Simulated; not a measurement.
# Relaxation around a Cs vacancy in CsCaBr₃

A Cs vacancy in CsCaBr₃, a crystal with space group Pm3̄m: charge state +1, in a supercell of 39 atoms. The atoms were relaxed with PBEsol.

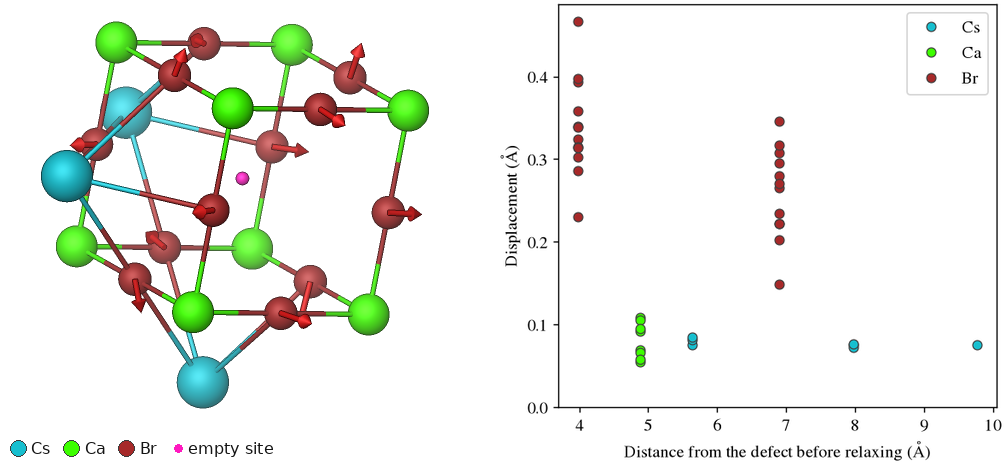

Left: the surroundings of the defect before relaxing, with arrows 3 times as long as the displacements. Right: how far each atom moves.

The nearest neighbours of the empty site are twelve Br. Their distance from it grows from 3.99 to 4.21 Å on average. They don't all do so alike: afterwards they lie between 4.13 and 4.29 Å away. The largest displacement is 0.47 Å; beyond 5.6 Å, half the shortest distance between a defect and its periodic image, no atom moves by more than 0.35 Å.

Cost of the run (relaxation of atoms, PBEsol, Cs7Ca8Br24, 39 atoms, charge +1, k-mesh 1×1×1, cutoff 420 eV): 95 s of wall time on 4 threads of Arm Neoverse V2, shared host.
